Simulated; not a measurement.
**Geometry relaxation of InGaN₂ (part 1 of 2)**

- system: InGaN₂ (R3m, 4 atoms in the cell)
- method: DFT r2SCAN, scalar-relativistic, plane waves, PAW, no spin polarisation

The structure was made by swapping elements on the sites of another compound; it need not be a known phase. It belongs to a series of runs on one base structure; here: Al -> Ga, Sb -> N on all its sites, cell and atoms relaxed.

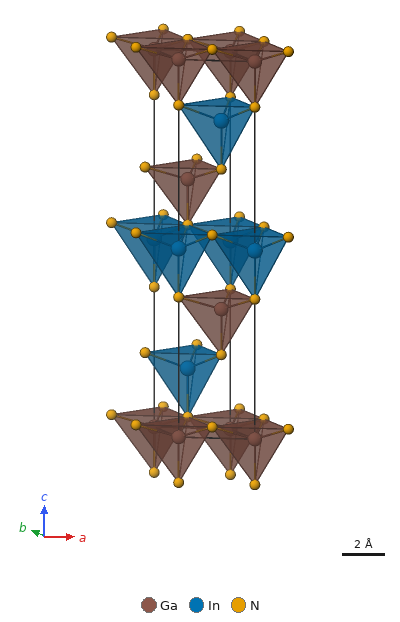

**Figure 1.** The starting structure (polyhedral view of the cell 3 times as large as that of the calculation, set on its symmetry axes, seen slightly off an axis; polyhedra are completed across the faces of the cell). An atom can appear more than once, as a periodic image.

**Input file**
```yaml
crystal:
  lattice:
    - [1.8621186479, 1.0750947026, 6.0814067944]
    - [-1.8621186479, 1.0750947026, 6.0814067944]
    - [0.0, -2.1501894052, 6.0814067944]
  atoms:
    - { symbol: Ga, position: [0.0003601626, 0.0003601626, 0.0003601626] }
    - { symbol: In, position: [0.4994026801, 0.4994026801, 0.4994026801] }
    - { symbol: "N", position: [0.8794127006, 0.8794127006, 0.8794127006] }
    - { symbol: "N", position: [0.3708244567, 0.3708244567, 0.3708244567] }
basis:
  ecutwfc: 500
kpoints:
  mp_grid: { grid: [6, 6, 6] }
hamiltonian:
  xc: r2scan
scf:
  occupations: { method: gaussian, width: 0.1 }
output:
  forces: true
  stress: true
  eigenvalues: true
relax:
  adjacent_minimum: "off"
  f_tol: 0.05
  max_steps: 60
  cell: { stress_tol: 0.5 }
```

Launch command:
```bash
dft run input.yaml --threads 1 --pin off --max-ram 2560MiB --backend cpu --events-out ev --progress --plain --runs-dir out
```

**What the program printed**
```
basis.fft_grid_basis auto: the FFT boxes are laid along the combinations [[1, 0, -1], [0, 1, -1], [0, 0, 1]] of the cell's own vectors, 3.724, 3.724 and 6.450 Å long. The dense box has 30×30×48 points. Along the cell's own vectors, as sized, it would have 48×48×48, 2.56 times as many. Of the 6 symmetry operations that the crystal satisfies within crystal.symmetry.tolerance (time reversal apart; of a slab, those that keep its plane) the dense box along the cell's own vectors carries 6, and the one as laid loses 4 of those. basis.fft_grid_basis: typed keeps the cell's own vectors: state it where this run's energies or levels are differenced outside the engine with another run's, or held beside a run that keeps those vectors.
Engine: dft, aarch64-unknown-linux-gnu
Pseudopotentials: kind: paw
Pseudopotential: Ga, paw, valence charge 13, recommended cutoff 500 eV (meta_gga), Ga.paw
Pseudopotential: In, paw, valence charge 13, recommended cutoff 500 eV (meta_gga), In.paw
Pseudopotential: N, paw, valence charge 5, recommended cutoff 500 eV (meta_gga), N.paw
Functional definition: r2SCAN
  parameter k0 = 0.174
  parameter k1 = 0.065
  parameter a1 = 4.9479
  exchange = r2scan_x(k0 = k0, k1 = k1, a1 = a1)
  correlation = r2scan_c
Crystal: 4 atoms, lattice volume = 73.048 Å³
Basis set: ecut = 500 eV, 1853 PW (Γ), FFT grids on a1−a3, a2−a3, a3, exchange–correlation on 120×120×192 points (64 copies of the dense FFT grid, shifted against one another)
Bands: 22, of which v1, the nominal top of the filled ones, is band 18 counted from 1 (17 counted from 0)
Symmetry: 6 space group operations
Space group: R3m (ITA 160), of the structure as read, at distance tolerance 4.2e-5 Å
k-points: 32 of 216 (time reversal used)
Non-local potential: Ga, projectors of the file, l = 0: 2, l = 1: 2, l = 2: 3, l = 3: 1
Non-local potential: In, projectors of the file, l = 0: 2, l = 1: 2, l = 2: 2, l = 3: 2
Non-local potential: N, projectors of the file, l = 0: 2, l = 1: 2, l = 2: 1
PAW form: soft (Blöchl's): semilocal exchange-correlation on the pseudo side does not see the compensation charge
PAW frozen core: Ga, regenerated for the run's functional (the file was generated under x = pbe(κ = 0.804, μ = 0.2195149727645171), c = pbe(β = 0.06672455060314922))
PAW frozen core: In, regenerated for the run's functional (the file was generated under x = pbe(κ = 0.804, μ = 0.2195149727645171), c = pbe(β = 0.06672455060314922))
PAW frozen core: N, regenerated for the run's functional (the file was generated under x = pbe(κ = 0.804, μ = 0.2195149727645171), c = pbe(β = 0.06672455060314922))
PAW one-centre angular grid: Ga, 590 points (default); XC on 160 Gauss nodes
PAW one-centre angular grid: In, 590 points (default); XC on 289 of its mesh's 2783 points in the sphere
PAW one-centre angular grid: N, 302 points (default); XC on 160 Gauss nodes
Initial density: superposition of atomic densities (neutral atoms: chi_scale 0, normalization atom), corrected by the library's trained network
Initial wavefunctions: pseudopotential atomic-orbital guess
Functional: x = r2scan, c = r2scan; τ floored in thin density (d = 2e-4 eV/Å³)
SCF iter   1: F=—  HF=-10170.837697 eV  |F-HF|=—  |Δ(HF+E_count)|=         —  Δρ=9.50e-3  dr2=3.72e-2  dr2_τ=5.31e-2  ethr=1.77e-3  ⟨swp⟩=5.8  Hψ=3427  notcnv=0
preconditioner: auto → Resta (q_TF=auto, 2.425 Å⁻¹)  ε∞=4.1  [insulator: Δε(μ)=0.485 eV  Ē_g=14.757 eV  σ=0.100 eV  W_gap=0.75  n_scr=22 (ndim 8)  ℏωp=26.1 eV  f_vac=0.028  D(μ)=0.21/eV (n_scr^D=0)  ε∞_Penn≈4.1]
SCF iter   2: F=—  HF=-10170.852314 eV  |F-HF|=—  |Δ(HF+E_count)|=   1.46e-2  Δρ=4.38e-3  dr2=9.31e-3  dr2_τ=6.83e-4  ethr=1.03e-4  ⟨swp⟩=2.0  Hψ=1664  notcnv=0
SCF iter   3: F=—  HF=-10170.851715 eV  |F-HF|=—  |Δ(HF+E_count)|=   5.99e-4  Δρ=2.37e-3  dr2=2.53e-3  dr2_τ=1.88e-4  ethr=2.59e-5  ⟨swp⟩=3.0  Hψ=1312  notcnv=0
SCF iter   4: F=—  HF=-10170.851673 eV  |F-HF|=—  |Δ(HF+E_count)|=   4.27e-5  Δρ=6.97e-4  dr2=3.75e-4  dr2_τ=4.77e-5  ethr=7.03e-6  ⟨swp⟩=2.2  Hψ=840  notcnv=0
SCF iter   5: F=—  HF=-10170.851640 eV  |F-HF|=—  |Δ(HF+E_count)|=   3.32e-5  Δρ=1.95e-4  dr2=3.06e-5  dr2_τ=3.28e-6  ethr=1.04e-6  ⟨swp⟩=2.0  Hψ=1281  notcnv=0
SCF iter   6: F=—  HF=-10170.851651 eV  |F-HF|=—  |Δ(HF+E_count)|=   1.10e-5  Δρ=7.88e-5  dr2=3.98e-6  dr2_τ=2.95e-7  ethr=8.49e-8  ⟨swp⟩=2.0  Hψ=1257  notcnv=0
SCF iter   7: F=—  HF=-10170.851653 eV  |F-HF|=—  |Δ(HF+E_count)|=   2.95e-6  Δρ=3.49e-5  dr2=1.04e-6  dr2_τ=1.28e-7  ethr=1.10e-8  ⟨swp⟩=3.0  Hψ=1276  notcnv=0
SCF iter   8: F=-10170.851653 eV  HF=-10170.851653 eV  |F-HF|=2.94e-8  |Δ(HF+E_count)|=   1.56e-7  Δρ=7.89e-6  dr2=5.29e-8  dr2_τ=1.87e-9  ethr=2.78e-10  ⟨swp⟩=3.2  Hψ=2902  notcnv=0
SCF 1 converged in 8 iterations: F = -10170.851653 eV  dr2 = 5.29e-8
  greatest PAW one-centre occupation: 0.995 electrons in one spin orbital (limit 2), on the Ga atom at site 0 (counted from 0), in its partial waves of l = 2
relax step   1: F+E_penalty+E_count = -10170.85165335 eV  Δ(F+E_penalty+E_count) = +0.000e0 eV  max|allowed force component| = 7.088e-1 eV/Å  Δτ_max = 0.0000 Å  P = -24.379 GPa  Ω = 73.048 Å³  (8 SCF iters, dr2 threshold 1.00e-7 eV, accepted)
Crystal: 4 atoms, lattice volume = 62.899 Å³
Basis set: ecut = 500 eV, 1617 PW (Γ), FFT grids on a1−a3, a2−a3, a3, exchange–correlation on 120×120×192 points (64 copies of the dense FFT grid, shifted against one another)
Initial density: handed on by an earlier stage of this run
Initial wavefunctions: those handed on with the density
iter 1 solved again at ethr=4.60e-4 eV; its pass at ethr=3.10e-3 eV (dr2=1.65e-1 eV) is discarded
SCF iter   1: F=—  HF=-10171.767472 eV  |F-HF|=—  |Δ(HF+E_count)|=         —  Δρ=1.48e-2  dr2=1.64e-1  dr2_τ=2.79e-1  ethr=4.60e-4  ⟨swp⟩=1.0  Hψ=3996  notcnv=0
preconditioner: auto → none  [insulator: Δε(μ)=0.886 eV  Ē_g=15.521 eV  σ=0.100 eV  W_gap=0.73  n_scr=16 (ndim 8)  ℏωp=28.1 eV  f_vac=0.002  D(μ)=0.20/eV (n_scr^D=0)  ε∞_Penn≈4.3]
SCF iter   2: F=—  HF=-10172.235540 eV  |F-HF|=—  |Δ(HF+E_count)|=   4.68e-1  Δρ=6.23e-3  dr2=1.81e-2  dr2_τ=6.13e-3  ethr=4.55e-4  ⟨swp⟩=3.0  Hψ=1523  notcnv=0
SCF iter   3: F=—  HF=-10172.237091 eV  |F-HF|=—  |Δ(HF+E_count)|=   1.55e-3  Δρ=3.48e-3  dr2=8.40e-3  dr2_τ=6.98e-4  ethr=5.03e-5  ⟨swp⟩=2.0  Hψ=1078  notcnv=0
SCF iter   4: F=—  HF=-10172.236908 eV  |F-HF|=—  |Δ(HF+E_count)|=   1.84e-4  Δρ=1.77e-3  dr2=2.41e-3  dr2_τ=3.10e-4  ethr=2.33e-5  ⟨swp⟩=2.0  Hψ=954  notcnv=0
SCF iter   5: F=—  HF=-10172.236730 eV  |F-HF|=—  |Δ(HF+E_count)|=   1.78e-4  Δρ=6.76e-4  dr2=2.67e-4  dr2_τ=3.01e-5  ethr=6.70e-6  ⟨swp⟩=2.0  Hψ=922  notcnv=0
SCF iter   6: F=—  HF=-10172.236716 eV  |F-HF|=—  |Δ(HF+E_count)|=   1.33e-5  Δρ=2.86e-4  dr2=5.05e-5  dr2_τ=1.73e-6  ethr=7.42e-7  ⟨swp⟩=2.0  Hψ=1218  notcnv=0
SCF iter   7: F=—  HF=-10172.236712 eV  |F-HF|=—  |Δ(HF+E_count)|=   4.55e-6  Δρ=5.96e-5  dr2=1.64e-6  dr2_τ=9.85e-8  ethr=1.40e-7  ⟨swp⟩=2.0  Hψ=868  notcnv=0
SCF iter   8: F=-10172.236713 eV  HF=-10172.236713 eV  |F-HF|=2.27e-7  |Δ(HF+E_count)|=   1.10e-6  Δρ=1.60e-5  dr2=2.96e-7  dr2_τ=1.82e-8  ethr=1.11e-9  ⟨swp⟩=6.6  Hψ=3466  notcnv=0
SCF 2 converged in 8 iterations: F = -10172.236713 eV  dr2 = 2.96e-7
relax step   2: F+E_penalty+E_count = -10172.23671256 eV  Δ(F+E_penalty+E_count) = -1.385e0 eV  max|allowed force component| = 7.916e-1 eV/Å  Δτ_max = 0.0256 Å  P = -17.222 GPa  Ω = 62.899 Å³  energy of the carried Pulay correction = +3.043e-3 eV  (8 SCF iters, dr2 threshold 4.00e-7 eV, accepted)
Crystal: 4 atoms, lattice volume = 53.860 Å³
Basis set: ecut = 500 eV, 1401 PW (Γ), FFT grids on a1−a3, a2−a3, a3, exchange–correlation on 120×120×192 points (64 copies of the dense FFT grid, shifted against one another)
iter 1 solved again at ethr=6.50e-4 eV; its pass at ethr=3.10e-3 eV (dr2=2.34e-1 eV) is discarded
SCF iter   1: F=—  HF=-10172.448898 eV  |F-HF|=—  |Δ(HF+E_count)|=         —  Δρ=1.89e-2  dr2=2.35e-1  dr2_τ=5.12e-1  ethr=6.50e-4  ⟨swp⟩=1.0  Hψ=4461  notcnv=0
preconditioner: auto → none  [insulator: Δε(μ)=0.552 eV  Ē_g=16.418 eV  σ=0.100 eV  W_gap=1.00  n_scr=16 (ndim 8)  ℏωp=30.4 eV  f_vac=0.000  D(μ)=0.00/eV (n_scr^D=0)  ε∞_Penn≈4.4]
SCF iter   2: F=—  HF=-10172.840868 eV  |F-HF|=—  |Δ(HF+E_count)|=   3.92e-1  Δρ=8.08e-3  dr2=3.01e-2  dr2_τ=9.47e-3  ethr=6.50e-4  ⟨swp⟩=3.0  Hψ=1534  notcnv=0
SCF iter   3: F=—  HF=-10172.839959 eV  |F-HF|=—  |Δ(HF+E_count)|=   9.09e-4  Δρ=3.66e-3  dr2=7.78e-3  dr2_τ=7.26e-4  ethr=8.35e-5  ⟨swp⟩=2.7  Hψ=1489  notcnv=0
SCF iter   4: F=—  HF=-10172.839868 eV  |F-HF|=—  |Δ(HF+E_count)|=   9.02e-5  Δρ=1.65e-3  dr2=1.25e-3  dr2_τ=1.53e-4  ethr=2.16e-5  ⟨swp⟩=1.7  Hψ=900  notcnv=0
SCF iter   5: F=—  HF=-10172.840076 eV  |F-HF|=—  |Δ(HF+E_count)|=   2.07e-4  Δρ=6.94e-4  dr2=2.55e-4  dr2_τ=2.92e-5  ethr=3.47e-6  ⟨swp⟩=2.0  Hψ=1160  notcnv=0
SCF iter   6: F=—  HF=-10172.840052 eV  |F-HF|=—  |Δ(HF+E_count)|=   2.36e-5  Δρ=2.24e-4  dr2=2.24e-5  dr2_τ=9.29e-7  ethr=7.09e-7  ⟨swp⟩=2.5  Hψ=984  notcnv=0
SCF iter   7: F=—  HF=-10172.840052 eV  |F-HF|=—  |Δ(HF+E_count)|=   2.81e-7  Δρ=5.18e-5  dr2=7.11e-7  dr2_τ=7.34e-8  ethr=6.22e-8  ⟨swp⟩=2.0  Hψ=892  notcnv=0
SCF iter   8: F=-10172.840052 eV  HF=-10172.840053 eV  |F-HF|=5.47e-8  |Δ(HF+E_count)|=   7.10e-7  Δρ=1.01e-5  dr2=4.06e-8  dr2_τ=3.07e-9  ethr=1.11e-9  ⟨swp⟩=6.0  Hψ=3428  notcnv=0
SCF 3 converged in 8 iterations: F = -10172.840052 eV  dr2 = 4.06e-8
relax step   3: F+E_penalty+E_count = -10172.84005249 eV  Δ(F+E_penalty+E_count) = -6.033e-1 eV  max|allowed force component| = 4.089e-1 eV/Å  Δτ_max = 0.0846 Å  P = -0.109 GPa  Ω = 53.860 Å³  energy of the carried Pulay correction = +6.165e-3 eV  (8 SCF iters, dr2 threshold 4.00e-7 eV, accepted)
Crystal: 4 atoms, lattice volume = 53.517 Å³
Basis set: ecut = 500 eV, 1359 PW (Γ), FFT grids on a1−a3, a2−a3, a3, exchange–correlation on 120×120×192 points (64 copies of the dense FFT grid, shifted against one another)
iter 1 solved again at ethr=1.21e-5 eV; its pass at ethr=3.10e-3 eV (dr2=4.35e-3 eV) is discarded
SCF iter   1: F=—  HF=-10172.838364 eV  |F-HF|=—  |Δ(HF+E_count)|=         —  Δρ=2.79e-3  dr2=4.35e-3  dr2_τ=1.79e-2  ethr=1.21e-5  ⟨swp⟩=1.9  Hψ=3965  notcnv=0
preconditioner: auto → none  [insulator: Δε(μ)=0.501 eV  Ē_g=16.418 eV  σ=0.100 eV  W_gap=1.00  n_scr=16 (ndim 8)  ℏωp=30.5 eV  f_vac=0.002  D(μ)=0.00/eV (n_scr^D=0)  ε∞_Penn≈4.4]
SCF iter   2: F=—  HF=-10172.846349 eV  |F-HF|=—  |Δ(HF+E_count)|=   7.98e-3  Δρ=1.04e-3  dr2=1.47e-3  dr2_τ=6.13e-5  ethr=1.21e-5  ⟨swp⟩=2.0  Hψ=1375  notcnv=0
SCF iter   3: F=—  HF=-10172.846006 eV  |F-HF|=—  |Δ(HF+E_count)|=   3.43e-4  Δρ=7.17e-4  dr2=1.49e-4  dr2_τ=9.01e-6  ethr=4.07e-6  ⟨swp⟩=2.4  Hψ=1112  notcnv=0
SCF iter   4: F=—  HF=-10172.846034 eV  |F-HF|=—  |Δ(HF+E_count)|=   2.76e-5  Δρ=3.10e-4  dr2=5.02e-5  dr2_τ=7.97e-6  ethr=4.15e-7  ⟨swp⟩=2.0  Hψ=1277  notcnv=0
SCF iter   5: F=—  HF=-10172.846026 eV  |F-HF|=—  |Δ(HF+E_count)|=   7.51e-6  Δρ=1.02e-4  dr2=5.15e-6  dr2_τ=9.12e-7  ethr=1.39e-7  ⟨swp⟩=2.0  Hψ=933  notcnv=0
SCF iter   6: F=—  HF=-10172.846026 eV  |F-HF|=—  |Δ(HF+E_count)|=   7.53e-8  Δρ=4.21e-5  dr2=4.18e-7  dr2_τ=3.64e-8  ethr=1.43e-8  ⟨swp⟩=2.3  Hψ=982  notcnv=0
SCF iter   7: F=-10172.846026 eV  HF=-10172.846026 eV  |F-HF|=9.81e-8  |Δ(HF+E_count)|=   2.17e-7  Δρ=1.73e-5  dr2=1.66e-7  dr2_τ=1.37e-8  ethr=1.11e-9  ⟨swp⟩=6.0  Hψ=3290  notcnv=0
SCF 4 converged in 7 iterations: F = -10172.846026 eV  dr2 = 1.66e-7
relax step   4: F+E_penalty+E_count = -10172.84602610 eV  Δ(F+E_penalty+E_count) = -5.974e-3 eV  max|allowed force component| = 2.278e-1 eV/Å  Δτ_max = 0.0222 Å  P = +0.723 GPa  Ω = 53.517 Å³  energy of the carried Pulay correction = +6.292e-3 eV  (7 SCF iters, dr2 threshold 4.00e-7 eV, accepted)
Crystal: 4 atoms, lattice volume = 53.877 Å³
Basis set: ecut = 500 eV, 1371 PW (Γ), FFT grids on a1−a3, a2−a3, a3, exchange–correlation on 120×120×192 points (64 copies of the dense FFT grid, shifted against one another)
iter 1 solved again at ethr=4.84e-6 eV; its pass at ethr=3.10e-3 eV (dr2=1.74e-3 eV) is discarded
SCF iter   1: F=—  HF=-10172.844461 eV  |F-HF|=—  |Δ(HF+E_count)|=         —  Δρ=2.15e-3  dr2=1.72e-3  dr2_τ=4.95e-3  ethr=4.84e-6  ⟨swp⟩=2.0  Hψ=3831  notcnv=0
preconditioner: auto → none  [insulator: Δε(μ)=0.528 eV  Ē_g=16.383 eV  σ=0.100 eV  W_gap=1.00  n_scr=16 (ndim 8)  ℏωp=30.4 eV  f_vac=0.004  D(μ)=0.00/eV (n_scr^D=0)  ε∞_Penn≈4.4]
SCF iter   2: F=—  HF=-10172.848500 eV  |F-HF|=—  |Δ(HF+E_count)|=   4.04e-3  Δρ=1.03e-3  dr2=7.02e-4  dr2_τ=3.42e-5  ethr=4.78e-6  ⟨swp⟩=2.0  Hψ=1280  notcnv=0
SCF iter   3: F=—  HF=-10172.848378 eV  |F-HF|=—  |Δ(HF+E_count)|=   1.22e-4  Δρ=5.11e-4  dr2=7.62e-5  dr2_τ=1.01e-5  ethr=1.95e-6  ⟨swp⟩=2.1  Hψ=931  notcnv=0
SCF iter   4: F=—  HF=-10172.848385 eV  |F-HF|=—  |Δ(HF+E_count)|=   6.23e-6  Δρ=2.48e-4  dr2=2.06e-5  dr2_τ=2.24e-6  ethr=2.12e-7  ⟨swp⟩=2.1  Hψ=933  notcnv=0
SCF iter   5: F=—  HF=-10172.848386 eV  |F-HF|=—  |Δ(HF+E_count)|=   1.03e-6  Δρ=9.58e-5  dr2=4.00e-6  dr2_τ=5.90e-7  ethr=5.71e-8  ⟨swp⟩=2.1  Hψ=1260  notcnv=0
SCF iter   6: F=-10172.848385 eV  HF=-10172.848385 eV  |F-HF|=3.42e-9  |Δ(HF+E_count)|=   2.70e-7  Δρ=3.41e-5  dr2=3.45e-7  dr2_τ=3.55e-8  ethr=1.11e-9  ⟨swp⟩=4.0  Hψ=3047  notcnv=0
SCF 5 converged in 6 iterations: F = -10172.848385 eV  dr2 = 3.45e-7
relax step   5: F+E_penalty+E_count = -10172.84838540 eV  Δ(F+E_penalty+E_count) = -2.359e-3 eV  max|allowed force component| = 7.137e-2 eV/Å  Δτ_max = 0.0129 Å  P = -0.131 GPa  Ω = 53.877 Å³  energy of the carried Pulay correction = +6.158e-3 eV  (6 SCF iters, dr2 threshold 4.00e-7 eV, accepted)
Crystal: 4 atoms, lattice volume = 53.821 Å³
iter 1 solved again at ethr=2.13e-7 eV; its pass at ethr=3.10e-3 eV (dr2=7.67e-5 eV) is discarded
```

Time and hardware: the r2SCAN cell relaxation behind this (4 atoms in its input) took 1.7 min of wall time on one thread of Arm Neoverse V1, with a peak memory of 0.58 GiB. The host was shared, and the program was a development build.
